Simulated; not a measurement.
# WCl6: relaxing cell and atoms

The task, for WCl6: one run (relaxing cell and atoms).

Method: DFT PBE+D3(BJ), scalar-relativistic, plane waves, PAW.

### Step 1. The structure to begin with

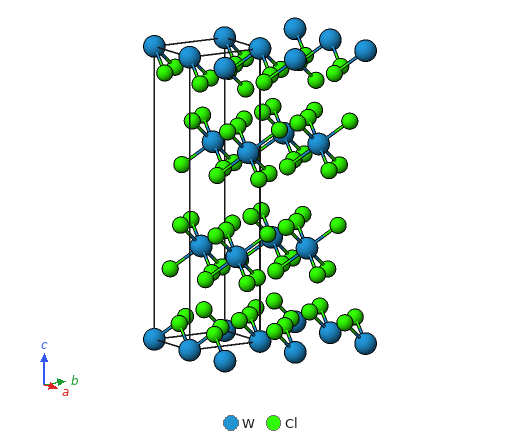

The starting structure, seen slightly off an axis (tungsten blue, chlorine green). 2×2×1 cells are drawn. Atoms on the faces are drawn again on the opposite ones. The cell drawn here is the conventional one.

As a file:

```cif
data_structure
_symmetry_space_group_name_H-M 'R-3:H'
_symmetry_Int_Tables_number 148
_cell_length_a 6.0880
_cell_length_b 6.0880
_cell_length_c 16.6800
_cell_angle_alpha 90.000
_cell_angle_beta 90.000
_cell_angle_gamma 120.000
_cell_volume 535.40
loop_
_atom_site_label
_atom_site_type_symbol
_atom_site_symmetry_multiplicity
_atom_site_Wyckoff_symbol
_atom_site_fract_x
_atom_site_fract_y
_atom_site_fract_z
_atom_site_occupancy
W1 W 3 a 0.00000 0.00000 0.00000 1
Cl1 Cl 18 f 0.29500 0.29500 0.08000 1
```

The structure rests on an entry of the Crystallography Open Database; cell or positions may have been set otherwise for this series.

### Step 2. Relaxing cell and atoms: WCl6, no spin

Input file input.yaml:

```yaml
crystal:
  lattice:
    - [3.044, 1.7574542194, 5.56]
    - [-3.044, 1.7574542194, 5.56]
    - [0.0, -3.5149084388, 5.56]
  atoms:
    - { symbol: W, position: [0.0, 0.0, 0.0] }
    - { symbol: Cl, position: [0.375, 0.08, 0.785] }
    - { symbol: Cl, position: [0.785, 0.375, 0.08] }
    - { symbol: Cl, position: [0.08, 0.785, 0.375] }
    - { symbol: Cl, position: [0.625, 0.92, 0.215] }
    - { symbol: Cl, position: [0.215, 0.625, 0.92] }
    - { symbol: Cl, position: [0.92, 0.215, 0.625] }
scf:
  occupations: { method: gaussian, width: 0.05 }
output:
  forces: true
  stress: true
  eigenvalues: true
  write_density: true
  write_potential: true
  elf: true
  volumetric_format: npy
kpoints:
  mp_grid: { grid: [6, 6, 6] }
hamiltonian:
  xc: pbe
  dispersion: d3bj
relax:
  cell: {}
  f_tol: 0.01
```

Run with:

```console
dft run input.yaml --threads 8 --pin off --max-ram 24576MiB --backend cpu --events-out ev --progress --plain --runs-dir out
```

Standard output:

```text
Warning: RAYON_NUM_THREADS=8 ignored (pool sized by the plan → 8); use --threads N
Engine: dft, aarch64-unknown-linux-gnu
Pseudopotentials: kind: paw
Pseudopotential: W, paw, valence charge 14, recommended cutoff 420 eV (normal), W.paw
Pseudopotential: Cl, paw, valence charge 7, recommended cutoff 420 eV (normal), Cl.paw
Functional definition: PBE
  parameter kappa = 0.804
  parameter beta = 0.06672455060314922
  exchange = pbe_x(kappa = kappa, mu = beta*pi^2/3)
  correlation = pbe_c(beta = beta)
Crystal: 7 atoms, lattice volume = 178.466 Å³
Basis set: ecut = 420 eV, 3457 PW (Γ), exchange–correlation on 90×90×90 points (8 copies of the dense FFT grid, shifted against one another)
Bands: 35, of which v1, the nominal top of the filled ones, is band 28 counted from 1 (27 counted from 0)
Symmetry: 6 space group operations
Space group: R-3 (ITA 148), of the structure as read, at distance tolerance 5.6e-5 Å
k-points: 40 of 216
Non-local potential: W, projectors of the file, l = 0: 3, l = 1: 2, l = 2: 2, l = 3: 1
Non-local potential: Cl, projectors of the file, l = 0: 2, l = 1: 2, l = 2: 2
PAW form: soft (Blöchl's): semilocal exchange-correlation on the pseudo side does not see the compensation charge
PAW one-centre angular grid: W, 590 points (default); XC on 64 Gauss nodes
PAW one-centre angular grid: Cl, 110 points (default); XC on 64 Gauss nodes
Initial density: superposition of atomic densities (neutral atoms: chi_scale 0, normalization atom), corrected by the library's trained network
Initial wavefunctions: pseudopotential atomic-orbital guess
Functional: x = pbe(κ = 0.804, μ = 0.2195149727645171), c = pbe(β = 0.06672455060314922)
SCF iter   1: F=—  HF=-16868.951183 eV  |F-HF|=—  |Δ(HF+E_count)|=         —  Δρ=7.45e-4  dr2=4.56e-4  ethr=1.77e-3  ⟨swp⟩=7.3  Hψ=6569  notcnv=0
preconditioner: auto → Resta (q_TF=auto, 2.249 Å⁻¹)  ε∞=4.6  [insulator: Δε(μ)=1.835 eV  Ē_g=10.146 eV  σ=0.050 eV  W_gap=1.00  n_scr=32 (ndim 8)  ℏωp=19.3 eV  f_vac=0.058  D(μ)=0.00/eV (n_scr^D=0)  ε∞_Penn≈4.6]
SCF iter   2: F=—  HF=-16868.949517 eV  |F-HF|=—  |Δ(HF+E_count)|=   1.67e-3  Δρ=4.13e-4  dr2=3.72e-4  ethr=8.14e-7  ⟨swp⟩=3.3  Hψ=3462  notcnv=0  defer=1
SCF iter   3: F=—  HF=-16868.949632 eV  |F-HF|=—  |Δ(HF+E_count)|=   1.14e-4  Δρ=2.19e-4  dr2=6.74e-5  ethr=6.64e-7  ⟨swp⟩=2.0  Hψ=1718  notcnv=0  defer=1
SCF iter   4: F=—  HF=-16868.949808 eV  |F-HF|=—  |Δ(HF+E_count)|=   1.77e-4  Δρ=7.58e-5  dr2=9.71e-6  ethr=1.20e-7  ⟨swp⟩=2.5  Hψ=2419  notcnv=0  defer=1
SCF iter   5: F=—  HF=-16868.949831 eV  |F-HF|=—  |Δ(HF+E_count)|=   2.25e-5  Δρ=2.96e-5  dr2=3.13e-6  ethr=1.73e-8  ⟨swp⟩=2.0  Hψ=1972  notcnv=0  defer=1
SCF iter   6: F=-16868.949833 eV  HF=-16868.949833 eV  |F-HF|=7.42e-8  |Δ(HF+E_count)|=   2.23e-6  Δρ=3.49e-6  dr2=4.11e-8  ethr=1.79e-10  ⟨swp⟩=13.6  Hψ=11536  notcnv=0
SCF 1 converged in 6 iterations: F = -16868.949833 eV  dr2 = 4.11e-8
relax step   1: F+E_penalty+E_count = -16868.94983324 eV  Δ(F+E_penalty+E_count) = +0.000e0 eV  max|allowed force component| = 1.418e0 eV/Å  Δτ_max = 0.0000 Å  P = +5.920 GPa  Ω = 178.466 Å³  (6 SCF iters, dr2 threshold 1.00e-7 eV, accepted)
Crystal: 7 atoms, lattice volume = 178.103 Å³
Basis set: ecut = 420 eV, 3433 PW (Γ), exchange–correlation on 90×90×90 points (8 copies of the dense FFT grid, shifted against one another)
Initial density: handed on by an earlier stage of this run
Initial wavefunctions: those handed on with the density
iter 1 solved again at ethr=1.19e-3 eV; its pass at ethr=3.10e-3 eV (dr2=6.64e-1 eV) is discarded
SCF iter   1: F=—  HF=-16869.089544 eV  |F-HF|=—  |Δ(HF+E_count)|=         —  Δρ=1.07e-2  dr2=4.90e-1  ethr=1.19e-3  ⟨swp⟩=1.0  Hψ=7162  notcnv=0
preconditioner: auto → Resta (q_TF=auto, 2.250 Å⁻¹)  ε∞=5.0  [insulator: Δε(μ)=1.641 eV  Ē_g=9.673 eV  σ=0.050 eV  W_gap=1.00  n_scr=32 (ndim 8)  ℏωp=19.3 eV  f_vac=0.045  D(μ)=0.00/eV (n_scr^D=0)  ε∞_Penn≈5.0]
SCF iter   2: F=—  HF=-16869.034702 eV  |F-HF|=—  |Δ(HF+E_count)|=   5.48e-2  Δρ=6.79e-3  dr2=1.23e-1  ethr=8.76e-4  ⟨swp⟩=3.3  Hψ=2379  notcnv=0
SCF iter   3: F=—  HF=-16869.017876 eV  |F-HF|=—  |Δ(HF+E_count)|=   1.68e-2  Δρ=3.11e-3  dr2=1.63e-2  ethr=2.20e-4  ⟨swp⟩=2.1  Hψ=2032  notcnv=0  defer=40
SCF iter   4: F=—  HF=-16869.015659 eV  |F-HF|=—  |Δ(HF+E_count)|=   2.22e-3  Δρ=6.88e-4  dr2=9.29e-4  ethr=2.90e-5  ⟨swp⟩=2.5  Hψ=2487  notcnv=0  defer=40
SCF iter   5: F=—  HF=-16869.015783 eV  |F-HF|=—  |Δ(HF+E_count)|=   1.23e-4  Δρ=1.40e-4  dr2=6.74e-5  ethr=1.66e-6  ⟨swp⟩=2.1  Hψ=2089  notcnv=0  defer=40
SCF iter   6: F=—  HF=-16869.015859 eV  |F-HF|=—  |Δ(HF+E_count)|=   7.66e-5  Δρ=2.59e-5  dr2=2.05e-6  ethr=1.20e-7  ⟨swp⟩=2.1  Hψ=2017  notcnv=0  defer=40
SCF iter   7: F=-16869.015862 eV  HF=-16869.015862 eV  |F-HF|=1.11e-7  |Δ(HF+E_count)|=   3.01e-6  Δρ=5.83e-6  dr2=1.19e-7  ethr=1.25e-9  ⟨swp⟩=15.8  Hψ=11996  notcnv=0
SCF 2 converged in 7 iterations: F = -16869.015862 eV  dr2 = 1.19e-7
relax step   2: F+E_penalty+E_count = -16869.01586249 eV  Δ(F+E_penalty+E_count) = -6.603e-2 eV  max|allowed force component| = 7.747e-1 eV/Å  Δτ_max = 0.1929 Å  P = -1.763 GPa  Ω = 178.103 Å³  energy of the carried Pulay correction = +2.681e-5 eV  (7 SCF iters, dr2 threshold 7.00e-7 eV, accepted)
Crystal: 7 atoms, lattice volume = 179.237 Å³
Basis set: ecut = 420 eV, 3463 PW (Γ), exchange–correlation on 90×90×90 points (8 copies of the dense FFT grid, shifted against one another)
iter 1 solved again at ethr=7.12e-5 eV; its pass at ethr=3.10e-3 eV (dr2=3.99e-2 eV) is discarded
SCF iter   1: F=—  HF=-16869.281042 eV  |F-HF|=—  |Δ(HF+E_count)|=         —  Δρ=4.88e-3  dr2=5.19e-2  ethr=7.12e-5  ⟨swp⟩=1.2  Hψ=6693  notcnv=0
eigensolver tolerance schedule calibrated: the retry pair's looser diagonalisation under-reported the residual by θ = 0.23 (0.14/decade); ethr = c·dr2/N_el runs at the constant in force after the calibration composes with the one it found (an armed cap, an earlier calibration), c = 5.0e-2
preconditioner: auto → Resta (q_TF=auto, 2.247 Å⁻¹)  ε∞=4.9  [insulator: Δε(μ)=1.554 eV  Ē_g=9.700 eV  σ=0.050 eV  W_gap=1.00  n_scr=32 (ndim 8)  ℏωp=19.2 eV  f_vac=0.045  D(μ)=0.00/eV (n_scr^D=0)  ε∞_Penn≈4.9]
SCF iter   2: F=—  HF=-16869.273989 eV  |F-HF|=—  |Δ(HF+E_count)|=   7.05e-3  Δρ=2.75e-3  dr2=1.28e-2  ethr=4.63e-5  ⟨swp⟩=2.0  Hψ=2200  notcnv=0
SCF iter   3: F=—  HF=-16869.272327 eV  |F-HF|=—  |Δ(HF+E_count)|=   1.66e-3  Δρ=1.43e-3  dr2=4.43e-3  ethr=1.14e-5  ⟨swp⟩=2.0  Hψ=2127  notcnv=0
SCF iter   4: F=—  HF=-16869.271795 eV  |F-HF|=—  |Δ(HF+E_count)|=   5.32e-4  Δρ=2.66e-4  dr2=1.35e-4  ethr=3.95e-6  ⟨swp⟩=3.0  Hψ=2723  notcnv=0
SCF iter   5: F=—  HF=-16869.271883 eV  |F-HF|=—  |Δ(HF+E_count)|=   8.84e-5  Δρ=6.05e-5  dr2=1.25e-5  ethr=1.20e-7  ⟨swp⟩=2.0  Hψ=2160  notcnv=0
SCF iter   6: F=-16869.271895 eV  HF=-16869.271895 eV  |F-HF|=7.00e-7  |Δ(HF+E_count)|=   1.15e-5  Δρ=1.38e-5  dr2=5.32e-7  ethr=6.24e-10  ⟨swp⟩=10.3  Hψ=11437  notcnv=0
SCF 3 converged in 6 iterations: F = -16869.271895 eV  dr2 = 5.32e-7
relax step   3: F+E_penalty+E_count = -16869.27189527 eV  Δ(F+E_penalty+E_count) = -2.560e-1 eV  max|allowed force component| = 1.078e-1 eV/Å  Δτ_max = 0.1162 Å  P = -0.342 GPa  Ω = 179.237 Å³  energy of the carried Pulay correction = -5.679e-5 eV  (6 SCF iters, dr2 threshold 7.00e-7 eV, accepted)
[... 10 lines left out ...]
relax step   4: F+E_penalty+E_count = -16869.27501200 eV  Δ(F+E_penalty+E_count) = -3.117e-3 eV  max|allowed force component| = 9.363e-3 eV/Å  Δτ_max = 0.0161 Å  P = +0.016 GPa  Ω = 181.675 Å³  energy of the carried Pulay correction = -2.347e-4 eV  (5 SCF iters, dr2 threshold 7.00e-7 eV, accepted)
[... 10 lines left out ...]
relax step   5: F+E_penalty+E_count = -16869.27512140 eV  Δ(F+E_penalty+E_count) = -1.094e-4 eV  max|allowed force component| = 6.647e-3 eV/Å  Δτ_max = 0.0018 Å  P = -0.005 GPa  Ω = 181.577 Å³  energy of the carried Pulay correction = -2.277e-4 eV  (6 SCF iters, accepted)
[... 12 lines left out ...]
relax step   6: F+E_penalty+E_count = -16869.27526488 eV  Δ(F+E_penalty+E_count) = -1.435e-4 eV  max|allowed force component| = 6.114e-3 eV/Å  Δτ_max = 0.0046 Å  P = -0.012 GPa  Ω = 181.482 Å³  energy of the carried Pulay correction = -2.207e-4 eV  (7 SCF iters, accepted)
Initial wavefunctions: pseudopotential atomic-orbital guess (no wavefunctions were taken with the density)
iter 1 solved again at ethr=4.96e-7 eV; its pass at ethr=3.10e-3 eV (dr2=2.78e-4 eV) is discarded
SCF iter   1: F=—  HF=-16869.275300 eV  |F-HF|=—  |Δ(HF+E_count)|=         —  Δρ=4.76e-5  dr2=1.51e-7  ethr=4.96e-7  ⟨swp⟩=3.1  Hψ=9980  notcnv=0
eigensolver tolerance schedule: the retry pair's looser diagonalisation over-reported the residual by 1835.35 of it (diagonalisation noise at 0.42 of the residual, at the tolerance the schedule requests for it); recorded, not acted on — ethr = c·dr2/N_el stays at c = 1.0e-1
SCF iter   2: F=—  HF=-16869.275441 eV  |F-HF|=—  |Δ(HF+E_count)|=   1.41e-4  Δρ=2.41e-5  dr2=4.34e-8  ethr=2.70e-10  ⟨swp⟩=2.9  Hψ=2859  notcnv=0
SCF iter   3: F=—  HF=-16869.275475 eV  |F-HF|=—  |Δ(HF+E_count)|=   3.42e-5  Δρ=3.77e-6  dr2=5.71e-8  ethr=7.75e-11  ⟨swp⟩=2.0  Hψ=2225  notcnv=0
SCF iter   4: F=—  HF=-16869.275475 eV  |F-HF|=—  |Δ(HF+E_count)|=   2.33e-7  Δρ=6.03e-7  dr2=1.16e-9  ethr=7.75e-11  ⟨swp⟩=1.0  Hψ=1400  notcnv=0
SCF iter   5: F=-16869.275475 eV  HF=-16869.275475 eV  |F-HF|=1.31e-10  |Δ(HF+E_count)|=  9.13e-10  Δρ=2.08e-7  dr2=4.02e-11  ethr=1.00e-12  ⟨swp⟩=7.0  Hψ=8263  notcnv=0
SCF 7 converged in 5 iterations: F = -16869.275475 eV  dr2 = 4.02e-11
relax step   7: F+E_penalty+E_count = -16869.27547520 eV  Δ(F+E_penalty+E_count) = -2.103e-4 eV  max|allowed force component| = 6.133e-3 eV/Å  Δτ_max = 0.0000 Å  P = -0.013 GPa  Ω = 181.482 Å³  stress off target by 2.29e-2 GPa  SCF on the basis re-selected at this cell (its energy is not comparable with the rows above)  (5 SCF iters)
basis re-selected at this cell: Δ(F+E_penalty+E_count) = -2.103e-4 eV, ΔP = -0.000 GPa vs the last step (what re-selecting the basis moved, of the pressure what is left beyond the Pulay correction that the steps carried, after the strain that the cell walked since its last selection, with what the two solves' SCF thresholds leave and, on support functions, any second-order correction that the steps lacked; it is no measure of the basis error at this ecutwfc). This SCF's stress stands 2.29e-2 GPa from its target on what of the cell is left free (relax.cell.stress_tol is 5.00e-2 GPa) and its largest allowed force component is 6.13e-3 eV/Å (relax.f_tol is 1.00e-2 eV/Å): within both
SCF converged after 5 iterations
Free energy (F): -16869.275475 eV
Harris-Foulkes:  -16869.275475 eV  (|F-HF|=1.31e-10)
Internal energy: -16869.275475 eV  (E = F + TS)
E sigma→0 (E₀):  -16869.275475 eV
Fermi energy:    3.011885 eV
--- Per-component energies (eV) ---
  E_band       = -491.468256
  E_kinetic    = 1408.079414
  E_local      = -3451.019991  (includes V_loc(G=0)·N_el)
  E_nonlocal   = 169.301654
  E_hartree    = 1224.940053
  E_xc         = -904.948730
  E_vxc        = -964.386948  (∫ρ·V_xc dr)
  E_paw        = -12515.899086  (= ΣΔE_a)
  E_vpaw       = -103.323182  (= ΣTr[D̂ρ^β])
  E_aug_tail   = 0.000487  (compensation charges beyond the density's cutoff)
  E_ewald      = -2798.224005
  E_disp       = -1.505272  (pairwise vdW)
  E_smearing   = -0.000000  (= −TS)
  E_closure    = -0.000000  (closes the sum)
  Σ components = -16869.275475   (vs F -16869.275475, Δ=0.00e0)
--- Forces (eV/Å), atoms counted from 1 ---
  atom   1  W     -0.00000000     0.00000000     0.00000000
  atom   2  Cl    -0.00613330    -0.00132665    -0.00134747
  atom   3  Cl     0.00421556    -0.00464827    -0.00134747
  atom   4  Cl     0.00191774     0.00597492    -0.00134747
  atom   5  Cl     0.00613330     0.00132665     0.00134747
  atom   6  Cl    -0.00421556     0.00464827     0.00134747
  atom   7  Cl    -0.00191774    -0.00597492     0.00134747
  max |Σ_I F_I| component: 2.32e-17 eV/Å
--- Stress (GPa, compression-positive) ---
       -0.022851      -0.000000      -0.000000
        0.000000      -0.022851       0.000000
       -0.000000      -0.000000       0.007774
  P = ⅓ Tr σ = -0.0126 GPa (-0.126 kbar)
--- Band table (eV; the first three rows and the last of 40) ---
  k-point 0: bands = ["-72.6337", "-36.7555", "-36.7555", "-36.7552", "-12.2410", "-11.2840", "-11.2840", "-11.0559", "-10.9741", "-10.9741", "-2.2071", "-1.5776", "-1.5776", "-1.3714", "-1.0419", "-1.0419", "-0.4497", "-0.4497", "-0.1867", "0.7466", "1.3307", "1.6569", "1.6569", "1.9157", "1.9157", "2.0528", "2.0528", "2.1310", "3.8438", "4.1904", "4.1904", "7.6817", "7.6817", "9.5637", "10.8371"]
  k-point 1: bands = ["-72.6337", "-36.7555", "-36.7555", "-36.7552", "-12.1904", "-11.2977", "-11.2832", "-11.0579", "-11.0230", "-10.9822", "-2.1617", "-1.6141", "-1.5477", "-1.3381", "-1.1110", "-1.0714", "-0.4840", "-0.2468", "-0.0843", "0.9054", "1.3618", "1.4820", "1.6514", "1.6905", "1.7849", "1.9898", "2.0484", "2.1549", "3.9473", "4.1370", "4.2580", "7.6163", "7.6730", "9.9513", "11.1805"]
  k-point 2: bands = ["-72.6337", "-36.7555", "-36.7555", "-36.7552", "-12.0692", "-11.3213", "-11.2790", "-11.1829", "-11.0327", "-10.9915", "-2.0878", "-1.6873", "-1.5398", "-1.2991", "-0.9770", "-0.9527", "-0.5951", "-0.1402", "0.1161", "0.9917", "1.1112", "1.3121", "1.5110", "1.6109", "1.8906", "1.9147", "1.9997", "2.0838", "3.9648", "4.0857", "4.4229", "7.5153", "7.6778", "10.8138", "11.1105"]
  k-point 39: bands = ["-72.6337", "-36.7555", "-36.7555", "-36.7552", "-12.0413", "-11.3305", "-11.2606", "-11.2606", "-11.0010", "-11.0010", "-1.9175", "-1.6961", "-1.6961", "-0.9323", "-0.8587", "-0.8587", "-0.2126", "-0.2126", "-0.0794", "0.5575", "0.8306", "1.2273", "1.2273", "1.5428", "1.9425", "1.9425", "1.9818", "1.9818", "4.1486", "4.3335", "4.3335", "7.5018", "7.5018", "11.0097", "11.1545"]
--- Relaxed structure (6 steps of the walk, 6 accepted, 1 SCFs on fresh bases) ---
  F+E_penalty+E_count = -16869.27547520 eV   max|allowed force component| = 6.133e-3 eV/Å   (the final SCF, on the basis selected at the relaxed cell)
  cell:  # Å, volume = 181.4821 Å³
    - [3.061911043172066, 1.7677951650100803, 5.588020604692046]
    - [-3.061911043172066, 1.7677951650100803, 5.588020604692046]
    - [6.187837990771523e-20, -3.5355903300201605, 5.588020604692046]
  atoms:
    - { symbol: W, position: [2.9869789801239574e-20, 3.453406678487059e-19, 2.9336231058366496e-19] }
    - { symbol: Cl, position: [0.38466263132267514, 0.0820848363725139, 0.7709830249726808] }
    - { symbol: Cl, position: [0.7709830249726808, 0.38466263132267514, 0.0820848363725139] }
    - { symbol: Cl, position: [0.08208483637251396, 0.7709830249726807, 0.38466263132267514] }
    - { symbol: Cl, position: [0.6153373686773248, 0.917915163627486, 0.22901697502731921] }
    - { symbol: Cl, position: [0.22901697502731921, 0.6153373686773247, 0.917915163627486] }
    - { symbol: Cl, position: [0.917915163627486, 0.22901697502731927, 0.6153373686773248] }
```

Run time: 18 s. Hardware: 8 threads of Arm Neoverse V1, shared host; peak memory 0.79 GiB.

Relaxation path:

| step | E - E(step 1) (eV/cell) | largest force component (eV/Å) | pressure (GPa) | volume (Å³) |
| --- | --- | --- | --- | --- |
| 1 | 0.0000 | 1.4179 | 5.92 | 178.47 |
| 2 | -0.0660 | 0.7747 | -1.76 | 178.10 |
| 3 | -0.3221 | 0.1078 | -0.34 | 179.24 |
| 4 | -0.3252 | 0.0094 | 0.02 | 181.67 |
| 5 | -0.3253 | 0.0066 | -0.01 | 181.58 |
| 6 | -0.3254 | 0.0061 | -0.01 | 181.48 |
| 7 | -0.3256 | 0.0061 | -0.01 | 181.48 |

Step 1 is the start. Step 7 repeats the geometry before it on a plane-wave basis chosen anew for that cell, so its energy need not be comparable with the rows above.

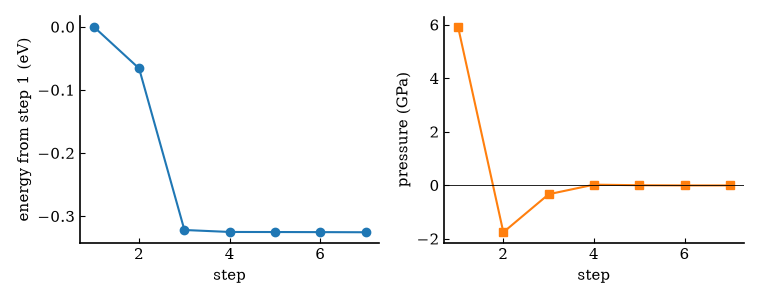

Energy and pressure along the relaxation.

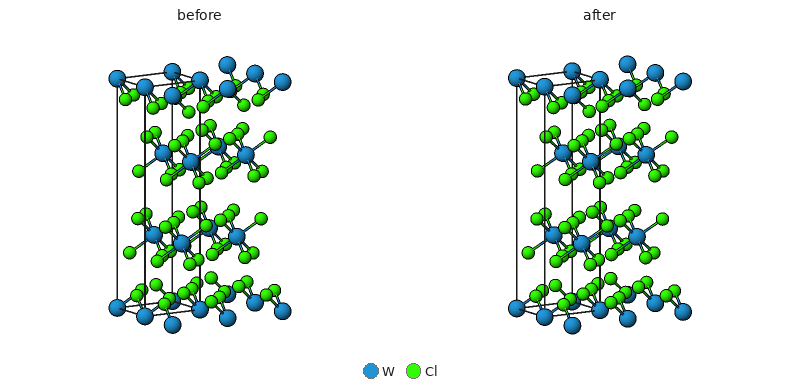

The structure before (left) and after (right) the relaxation, drawn at the same scale. The change is too small to see at this scale.

Lengths and angles in the start's conventional setting:

|  | before | after | change |
| --- | --- | --- | --- |
| a (Å) | 6.088 | 6.124 | +0.6 % |
| b (Å) | 6.088 | 6.124 | +0.6 % |
| c (Å) | 16.680 | 16.764 | +0.5 % |
| volume (Å³/atom) | 25.50 | 25.93 | +1.7 % |
| shortest distance (Å) | 2.237 | 2.301 | +2.9 % |
| space group (0.01 Å) | R-3 | R-3 | same |

Forces and stress were held to the start's 6 operations: a distortion of lower symmetry was not tested.

The maps below are laid out on this run's own conventional cell (a, b, c = 6.124, 6.124, 16.764 Å).

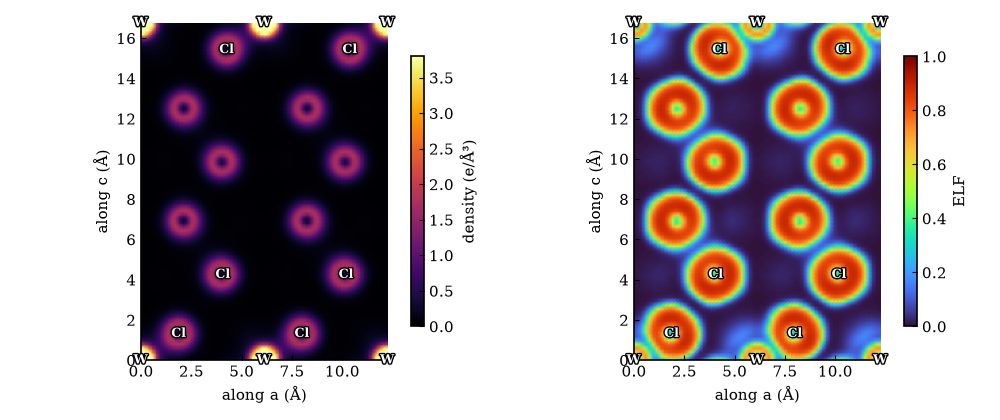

Density (left) and ELF (right) in a lattice plane of the grid's cell (edges 6.12 and 16.76 Å, at 0.003 of the third edge), which holds W and Cl. Only atoms in the plane are labelled; the density scale stops at 3.80 e/Å³. Both are smooth fields of the valence electrons: close to the nuclei they are not physical.

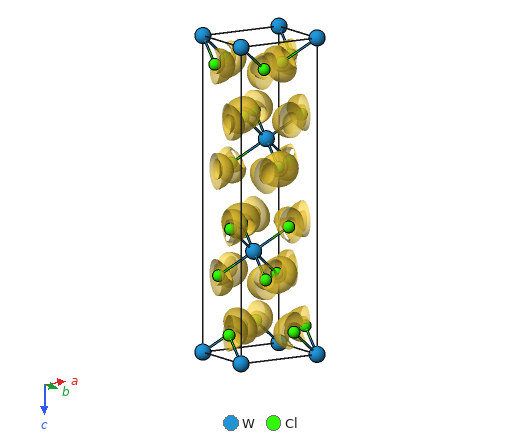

Surface of ELF = 0.84, drawn in one cell.

Maxima of ELF outside the ion cores: 0.90 in the shell around Cl, 0.8 Å from Cl; 0.90 beside Cl, off the lines to its neighbours, 0.8 Å from Cl.

### Step 3. Summary of results

| step | volume (Å³/atom) | pressure (GPa) | energy (eV) | gap on the mesh (eV) | time |
| --- | --- | --- | --- | --- | --- |
| 2 | 25.93 | 0.0 | -16869.275 | 1.67 | 18 s |

| quantity | value |
| --- | --- |
| relaxed cell, step 2 (conventional) | a = 6.124 Å, b = 6.124 Å, c = 16.764 Å, α = 90.00°, β = 90.00°, γ = 120.00° |

**Reading.** Spin-orbit coupling is left out, which matters for the bands of W.
